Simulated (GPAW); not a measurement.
# TePb: what the fields show

```cif
data_structure
_symmetry_space_group_name_H-M 'P 1'
_symmetry_Int_Tables_number 1
_cell_length_a 4.0023
_cell_length_b 4.0023
_cell_length_c 4.0023
_cell_angle_alpha 90.000
_cell_angle_beta 90.000
_cell_angle_gamma 90.000
_cell_volume 64.11
loop_
_atom_site_label
_atom_site_type_symbol
_atom_site_fract_x
_atom_site_fract_y
_atom_site_fract_z
_atom_site_occupancy
Pb1 Pb 0.00000 0.00000 0.00000 1
Te1 Te 0.50000 0.50000 0.50000 1
```

Space group Pm-3m; a structure from a database of computed crystals, not necessarily the ambient phase.

Method: GPAW Kohn-Sham DFT of a periodic cell, PBE, GPAW PAW data sets (gpaw-data 1.2.1) (GPAW 26.7.0).

Core electrons are frozen (PAW), and the valence fields are smoothed inside the atomic spheres.

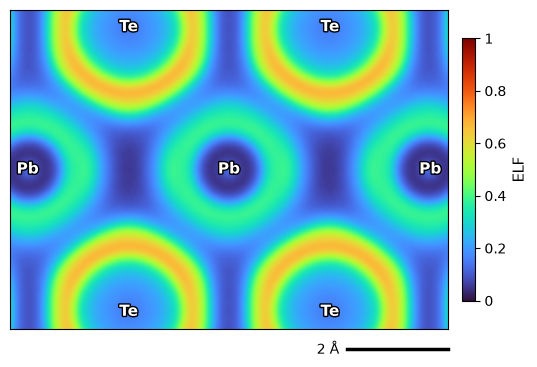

Figure 1. ELF on the (101) plane of the conventional cell.

Describe what can be read from this map.

Answer. Atoms in the plane: Pb and Te.
Te–Pb (3.47 Å): the ELF peaks at about 0.65 in the valence shell of Te, 1.3 Å from its nucleus, and drops to about 0.20 between the two atoms.

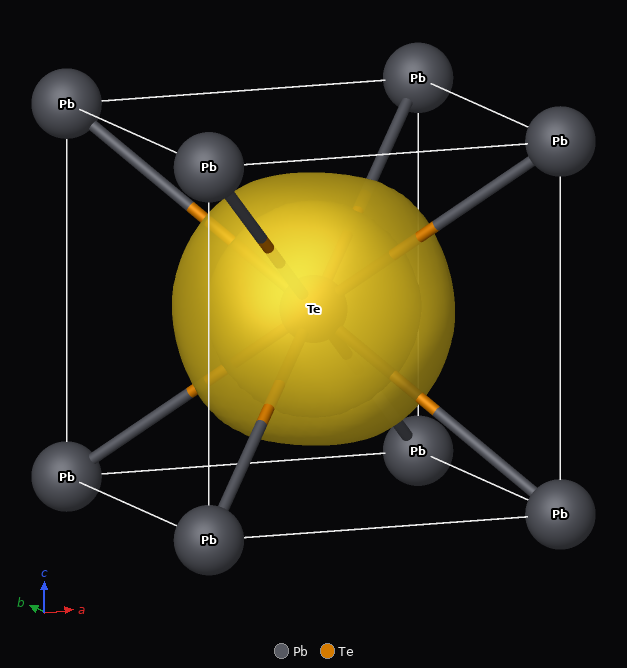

Figure 2. Isosurface of the ELF at 0.55 (yellow), seen at an oblique angle. Core shells and regions of very low density are left out. Sticks mark near contacts.

Where are the electrons localised?

Answer. At this value the surface marks out one region wrapped around Te (its valence shell), counted in one cell of 2 atoms. Regions shared between cells count once.

The PBE single point behind this (2 atoms in its input) needed 18 s of wall time on one thread of Arm Neoverse V1. The host was shared with other jobs.
